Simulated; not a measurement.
## Single-point calculation, with input and output: Mo4Si8B

The run: single-point calculation of Mo4Si8B (slab, 13 atoms in the cell). Method and program: DFT, PBEsol, plane waves, PAW, no spin polarisation.

The structure derives from an entry of the Crystallography Open Database. Figures and captions count atoms from 1; the log counts them from 0 in places.

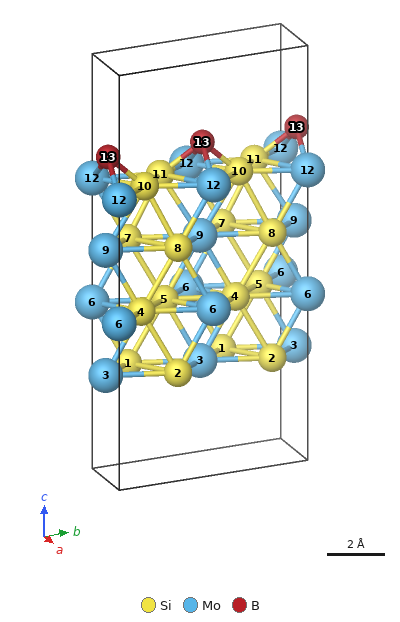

Fig. 1: The structure as given in the input (ball-and-stick view of the 1 × 2 repeat of the cell, with the vacuum cut short, seen slightly off an axis; atoms are numbered from 1 in the order of the input). An atom can appear more than once, as a periodic image.

### Input file
```yaml
crystal:
  lattice:
    - [4.5114405016, 0.0, 0.0]
    - [-2.2557202508, 3.9106920069, 0.0]
    - [0.0, 0.0, 25.7671607523]
  atoms:
    - { symbol: Si, position: [0.1649403353, 0.3298806706, 0.329877245] }
    - { symbol: Si, position: [0.8350596647, 0.6701193294, 0.329877245] }
    - { symbol: Mo, position: [0.5, 0.0, 0.329877245] }
    - { symbol: Si, position: [0.6649403353, 0.3298806706, 0.4174196899] }
    - { symbol: Si, position: [0.3350596647, 0.6701193294, 0.4174196899] }
    - { symbol: Mo, position: [0.0, 0.0, 0.4174196899] }
    - { symbol: Si, position: [0.1645422086, 0.3278608993, 0.5048774952] }
    - { symbol: Si, position: [0.8366813094, 0.6721391007, 0.5048774952] }
    - { symbol: Mo, position: [0.5003589279, 0.0, 0.5049078813] }
    - { symbol: Si, position: [0.6671270296, 0.3658440753, 0.5920995406] }
    - { symbol: Si, position: [0.3012829543, 0.6341559247, 0.5920995406] }
    - { symbol: Mo, position: [0.0037632136, 0.0, 0.5907620658] }
    - { symbol: B, position: [0.5907639398, 0.0, 0.6381985561] }
basis:
  ecutwfc: 420
kpoints:
  mp_grid: { grid: [7, 7, 1] }
hamiltonian:
  xc: pbesol
scf:
  occupations: { method: gaussian, width: 0.1 }
output:
  forces: true
  eigenvalues: true
efield:
  axis: 3
  dipole_correction: true
  ramp_width: 0.04
```

Launch command:
```bash
dft run input.yaml --threads 1 --pin off --max-ram 2560MiB --backend cpu --events-out ev --progress --plain --runs-dir out
```

### Log
```
Engine: dft, x86_64-unknown-linux-gnu
Pseudopotentials: kind: paw
Pseudopotential: Si, paw, valence charge 4, recommended cutoff 420 eV (normal), Si.paw
Pseudopotential: Mo, paw, valence charge 14, recommended cutoff 420 eV (normal), Mo.paw
Pseudopotential: B, paw, valence charge 3, recommended cutoff 420 eV (normal), B.paw
Functional definition: PBEsol
  exchange = pbesol_x
  correlation = pbesol_c
Crystal: 13 atoms, lattice volume = 454.606 Å³
Basis set: ecut = 420 eV, 8881 PW (Γ), exchange–correlation on 64×64×360 points (8 copies of the dense FFT grid, shifted against one another)
Bands: 59, of which v1, the nominal top of the filled ones, is band 46 counted from 1 (45 counted from 0)
Symmetry: 2 space group operations
Space group: Cm (ITA 8), of the structure as read, at distance tolerance 7.7e-5 Å
k-points: 16 of 49 (time reversal used)
Non-local potential: Si, projectors of the file, l = 0: 2, l = 1: 2, l = 2: 2
Non-local potential: Mo, projectors of the file, l = 0: 3, l = 1: 2, l = 2: 2, l = 3: 1
Non-local potential: B, projectors of the file, l = 0: 2, l = 1: 2, l = 2: 1
PAW form: soft (Blöchl's): semilocal exchange-correlation on the pseudo side does not see the compensation charge
PAW frozen core: Si, regenerated for the run's functional, and the local potential with it (the file was generated under x = pbe(κ = 0.804, μ = 0.2195149727645171), c = pbe(β = 0.06672455060314922))
PAW frozen core: Mo, regenerated for the run's functional, and the local potential with it (the file was generated under x = pbe(κ = 0.804, μ = 0.2195149727645171), c = pbe(β = 0.06672455060314922))
PAW frozen core: B, regenerated for the run's functional, and the local potential with it (the file was generated under x = pbe(κ = 0.804, μ = 0.2195149727645171), c = pbe(β = 0.06672455060314922))
PAW one-centre angular grid: Si, 110 points (default); XC on 64 Gauss nodes
PAW one-centre angular grid: Mo, 590 points (default); XC on 64 Gauss nodes
PAW one-centre angular grid: B, 110 points (default); XC on 64 Gauss nodes
Initial density: superposition of atomic densities (neutral atoms: chi_scale 0, normalization atom), corrected by the library's trained network
Initial wavefunctions: pseudopotential atomic-orbital guess
Functional: x = pbesol(κ = 0.804, μ = 0.12345679012345678), c = pbesol(β = 0.046)
SCF iter   1: F=—  HF=-24714.918001 eV  |F-HF|=—  |Δ(HF+E_count)|=         —  Δρ=8.52e-3  dr2=5.21e0  ethr=1.77e-3  p=-0.053 e·Å  D=-2.13e-2 V/Å  ΔV_dip=0.55 eV  dr2_dipole=2.04e0  V_vac-E_F(+/−)=4.89/4.34 eV  ⟨swp⟩=11.8  Hψ=5862  notcnv=0
efield: sawtooth ramp at fractional position 0.9640 (placed from the atoms, in the widest stretch of the axis that holds none; the zero of the levels goes with the place), width 0.0400; the density the first Hamiltonian is built on has a dipole p = -0.053 e·Å; the dipole correction subtracts the counter field D = -2.13e-2 V/Å, which shifts the + side's vacuum level by +0.55 eV against the − side's; the planar-averaged density in the ramp window peaks in size at 1.2e-5 e/Å³
preconditioner: auto → LDOS  [metal: Δε(μ)=0.026 eV  Ē_g=6.797 eV  σ=0.100 eV  W_gap=0.14  n_scr=82 (ndim 8)  ℏωp=13.4 eV  f_vac=0.558  D(μ)=3.27/eV (n_scr^D=8)  β→1.0]
SCF iter   2: F=—  HF=-24714.843246 eV  |F-HF|=—  |Δ(HF+E_count)|=   7.48e-2  Δρ=8.25e-3  dr2=4.23e0  ethr=1.77e-3  p=-0.113 e·Å  D=-4.48e-2 V/Å  ΔV_dip=1.15 eV  dr2_dipole=1.68e0  V_vac-E_F(+/−)=5.03/3.88 eV  ⟨swp⟩=3.1  Hψ=1522  notcnv=0  defer=74
SCF iter   3: F=—  HF=-24714.715035 eV  |F-HF|=—  |Δ(HF+E_count)|=   1.28e-1  Δρ=1.29e-3  dr2=1.12e-1  ethr=1.77e-3  p=-0.085 e·Å  D=-3.37e-2 V/Å  ΔV_dip=0.87 eV  dr2_dipole=5.47e-2  V_vac-E_F(+/−)=5.03/4.17 eV  ⟨swp⟩=2.1  Hψ=1057  notcnv=0  defer=74
SCF iter   4: F=—  HF=-24714.722290 eV  |F-HF|=—  |Δ(HF+E_count)|=   7.26e-3  Δρ=9.12e-4  dr2=2.78e-2  ethr=1.23e-4  p=-0.093 e·Å  D=-3.70e-2 V/Å  ΔV_dip=0.95 eV  dr2_dipole=8.33e-3  V_vac-E_F(+/−)=5.08/4.13 eV  ⟨swp⟩=1.9  Hψ=1144  notcnv=0  defer=73
SCF iter   5: F=—  HF=-24714.720175 eV  |F-HF|=—  |Δ(HF+E_count)|=   2.12e-3  Δρ=3.28e-4  dr2=4.27e-3  ethr=3.06e-5  p=-0.095 e·Å  D=-3.77e-2 V/Å  ΔV_dip=0.97 eV  dr2_dipole=1.92e-3  V_vac-E_F(+/−)=5.08/4.11 eV  ⟨swp⟩=1.6  Hψ=926  notcnv=0  defer=73
SCF iter   6: F=—  HF=-24714.720439 eV  |F-HF|=—  |Δ(HF+E_count)|=   2.64e-4  Δρ=2.71e-4  dr2=1.51e-3  ethr=4.69e-6  p=-0.099 e·Å  D=-3.93e-2 V/Å  ΔV_dip=1.01 eV  dr2_dipole=2.82e-4  V_vac-E_F(+/−)=5.09/4.08 eV  ⟨swp⟩=2.5  Hψ=1288  notcnv=0  defer=73
SCF iter   7: F=—  HF=-24714.720290 eV  |F-HF|=—  |Δ(HF+E_count)|=   1.49e-4  Δρ=8.89e-5  dr2=2.48e-4  ethr=1.66e-6  p=-0.099 e·Å  D=-3.93e-2 V/Å  ΔV_dip=1.01 eV  dr2_dipole=6.83e-5  V_vac-E_F(+/−)=5.09/4.08 eV  ⟨swp⟩=2.3  Hψ=1223  notcnv=0  defer=73
SCF iter   8: F=—  HF=-24714.720278 eV  |F-HF|=—  |Δ(HF+E_count)|=   1.16e-5  Δρ=2.55e-5  dr2=1.84e-5  ethr=2.73e-7  p=-0.099 e·Å  D=-3.94e-2 V/Å  ΔV_dip=1.02 eV  dr2_dipole=2.38e-6  V_vac-E_F(+/−)=5.09/4.08 eV  ⟨swp⟩=2.1  Hψ=1197  notcnv=0  defer=73
SCF iter   9: F=—  HF=-24714.720539 eV  |F-HF|=—  |Δ(HF+E_count)|=   2.60e-4  Δρ=1.67e-5  dr2=6.89e-6  ethr=2.03e-8  p=-0.099 e·Å  D=-3.95e-2 V/Å  ΔV_dip=1.02 eV  dr2_dipole=1.27e-6  V_vac-E_F(+/−)=5.09/4.08 eV  ⟨swp⟩=2.4  Hψ=1397  notcnv=0  defer=72
SCF iter  10: F=—  HF=-24714.720538 eV  |F-HF|=—  |Δ(HF+E_count)|=   5.50e-7  Δρ=4.23e-6  dr2=2.61e-7  ethr=7.57e-9  p=-0.099 e·Å  D=-3.96e-2 V/Å  ΔV_dip=1.02 eV  dr2_dipole=3.47e-8  V_vac-E_F(+/−)=5.09/4.07 eV  ⟨swp⟩=2.1  Hψ=1227  notcnv=0  defer=72
SCF iter  11: F=—  HF=-24714.720538 eV  |F-HF|=—  |Δ(HF+E_count)|=   4.75e-8  Δρ=3.10e-6  dr2=1.37e-7  ethr=1.10e-10  p=-0.100 e·Å  D=-3.96e-2 V/Å  ΔV_dip=1.02 eV  dr2_dipole=8.69e-9  V_vac-E_F(+/−)=5.09/4.07 eV  ⟨swp⟩=20.8  Hψ=5394  notcnv=0
SCF iter  12: F=-24714.720538 eV  HF=-24714.720538 eV  |F-HF|=8.00e-10  |Δ(HF+E_count)|=   2.78e-8  Δρ=1.13e-6  dr2=1.30e-8  ethr=1.10e-10  p=-0.100 e·Å  D=-3.96e-2 V/Å  ΔV_dip=1.02 eV  dr2_dipole=3.19e-10  V_vac-E_F(+/−)=5.09/4.07 eV  ⟨swp⟩=5.7  Hψ=3585  notcnv=0
SCF 1 converged in 12 iterations: F = -24714.720538 eV  dr2 = 1.30e-8
  greatest PAW one-centre occupation: 0.999 electrons in one spin orbital (limit 2), on the Mo atom at site 11 (counted from 0), in its partial waves of l = 0
```

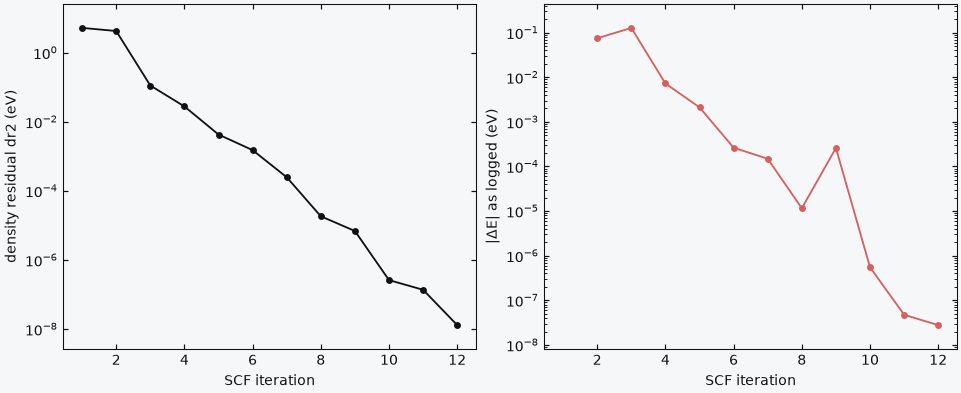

Fig. 2: Convergence of the self-consistent field: density residual dr2 and size of the energy change against the SCF iteration. The residual falls at every step.

```
SCF converged after 12 iterations
Free energy (F): -24714.720538 eV
Harris-Foulkes:  -24714.720538 eV  (|F-HF|=8.00e-10)
Internal energy: -24714.691864 eV  (E = F + TS)
E sigma→0 (E₀):  -24714.706201 eV
Entropy (-TS):   -0.028674 eV (-2.206 meV/atom)
Fermi energy:    2.871887 eV
Dipole field:    D = -0.039645 V/Å  (p = -0.099601 e·Å, saw-weighted, corrected)
Work function:   Φ+ = 5.0933 eV   Φ− = 4.0718 eV
Levels:          The Fermi level and band energies are counted from a zero that moves with the ramp; work functions are not
--- Per-component energies (eV) ---
  E_band       = -1327.289881
  E_kinetic    = 2164.413329
  E_local      = -80518.402630  (includes V_loc(G=0)·N_el)
  E_nonlocal   = 796.166051
  E_hartree    = 39089.637065
  E_xc         = -1211.589625
  E_vxc        = -1343.128782  (∫ρ·V_xc dr)
  E_paw        = -16642.742195  (= ΣΔE_a)
  E_vpaw       = -603.997438  (= ΣTr[D̂ρ^β])
  E_aug_tail   = 0.000159  (compensation charges beyond the density's cutoff)
  E_efield     = 0.001974  (sawtooth field / dipole correction)
  E_vefield    = -1.607146  (∫n·V_field dr)
  E_ewald      = 31606.719614
  E_core_change = 1.104394  (= ΣΔE_core)
  E_smearing   = -0.028674  (= −TS)
  E_closure    = -0.000000  (closes the sum)
  Σ components = -24714.720538   (vs F -24714.720538, Δ=0.00e0)
--- Forces (eV/Å), atoms counted from 1 ---
  atom   1  Si    -0.00319447    -0.13350600    -0.16122440
  atom   2  Si    -0.00319447     0.13350600    -0.16122440
  atom   3  Mo    -0.00466950     0.00000000     1.37727149
  atom   4  Si     0.00216978    -0.26516298    -0.52041307
  atom   5  Si     0.00216978     0.26516298    -0.52041307
  atom   6  Mo     0.01405442     0.00000000     0.01211926
  atom   7  Si    -0.00428939    -0.00985012     0.01247251
  atom   8  Si    -0.00428939     0.00985012     0.01247251
  atom   9  Mo     0.01469261     0.00000000    -0.04764880
  atom  10  Si     0.01045189    -0.00230370     0.03741343
  atom  11  Si     0.01045189     0.00230370     0.03741343
  atom  12  Mo    -0.00033848     0.00000000    -0.06942782
  atom  13  B     -0.03402044     0.00000000    -0.00880698
  max |Σ_I F_I| component: 5.77e-6 eV/Å
--- Band table (eV; the first three rows and the last of 16) ---
  k-point 0: bands = ["-57.7080", "-57.6893", "-57.6536", "-57.5480", "-32.0171", "-32.0006", "-31.9425", "-31.9067", "-31.9036", "-31.8789", "-31.8512", "-31.8315", "-31.8020", "-31.7719", "-31.7249", "-31.6557", "-10.3221", "-9.4045", "-8.0396", "-6.7138", "-4.1568", "-3.6355", "-3.1468", "-2.8599", "-2.7088", "-2.4634", "-2.1914", "-2.1608", "-1.7281", "-1.4897", "-1.4694", "-0.8337", "-0.6621", "-0.2730", "-0.0531", "0.2546", "0.2863", "0.5108", "0.8007", "0.9051", "1.1674", "1.4650", "1.5816", "2.8342", "3.0281", "3.3216", "3.4230", "3.5121", "4.3414", "4.9548", "5.8275", "5.8418", "5.9151", "6.1902", "6.2439", "6.2576", "6.4531", "6.5829", "6.6056"]
  k-point 1: bands = ["-57.7080", "-57.6893", "-57.6535", "-57.5480", "-32.0177", "-32.0001", "-31.9431", "-31.9076", "-31.9067", "-31.8804", "-31.8516", "-31.8334", "-31.8019", "-31.7720", "-31.7254", "-31.6578", "-10.1109", "-9.2086", "-7.8704", "-6.5925", "-4.7154", "-4.0391", "-3.7427", "-3.4900", "-3.2066", "-2.7157", "-2.1623", "-1.4934", "-1.3007", "-0.8741", "-0.6154", "-0.4870", "-0.2766", "-0.1269", "-0.0134", "0.3189", "0.3943", "0.4610", "0.5797", "0.7845", "0.9052", "1.3555", "1.6785", "2.5931", "2.6956", "3.0140", "3.1308", "3.1950", "4.5127", "4.5611", "5.0767", "5.2931", "5.3940", "5.5559", "5.7379", "6.0527", "6.3950", "6.4692", "6.6789"]
  k-point 2: bands = ["-57.7077", "-57.6892", "-57.6534", "-57.5479", "-32.0192", "-31.9988", "-31.9443", "-31.9166", "-31.9063", "-31.8842", "-31.8525", "-31.8373", "-31.8018", "-31.7723", "-31.7264", "-31.6627", "-9.5130", "-8.6571", "-7.4270", "-6.3730", "-5.6920", "-5.2325", "-4.6630", "-4.0294", "-3.1145", "-2.4434", "-2.3846", "-1.3978", "-1.0006", "-0.9064", "-0.5251", "-0.3135", "0.0838", "0.2228", "0.4630", "0.5992", "0.6103", "0.7442", "0.7659", "0.8485", "1.0031", "1.1407", "1.6913", "2.2861", "2.4441", "2.4747", "3.0250", "3.5848", "3.8420", "4.2610", "4.3032", "4.6029", "4.7186", "4.9896", "5.3037", "5.5376", "6.3139", "6.5867", "6.9577"]
  k-point 15: bands = ["-57.6999", "-57.6935", "-57.6561", "-57.5483", "-32.0421", "-32.0328", "-31.9621", "-31.9107", "-31.8946", "-31.8918", "-31.8395", "-31.8382", "-31.7802", "-31.7618", "-31.7220", "-31.6602", "-8.9354", "-8.0871", "-6.9573", "-6.7858", "-6.0970", "-5.7224", "-4.8615", "-3.9060", "-3.2939", "-2.8240", "-2.3391", "-1.9162", "-1.3987", "-1.0367", "-0.7563", "-0.5315", "-0.1723", "0.0287", "0.2336", "0.4666", "0.5696", "0.6673", "0.7028", "0.9840", "1.2232", "1.6435", "1.8899", "2.0749", "2.3035", "2.6956", "3.2549", "3.5013", "4.0693", "4.6006", "4.7368", "5.0886", "5.2282", "5.6197", "5.8420", "6.1592", "6.4092", "6.5566", "6.6866"]
```

### Key numbers

| quantity | value |
| --- | --- |
| outcome | converged |
| electrons treated | 91 |
| free energy | −24714.7205 eV |
| Fermi energy | 2.872 eV |
| gap on the k-point mesh | none (metallic) |
| largest force (length of the vector) | 1.377 eV/Å |
| hardware | 1 thread of Intel Xeon @ 2.90GHz (Ice Lake), 192 GiB of memory available, shared host |
| wall time | 49 s |
| peak memory | 0.76 GiB |

### Remarks

Settings chosen away from the usual ones: kpoints.mp_grid.grid set to [7, 7, 1] (from [9, 9, 1]). These settings are looser than, or depart from, a standard set-up, so the numbers are not reference values for this system.
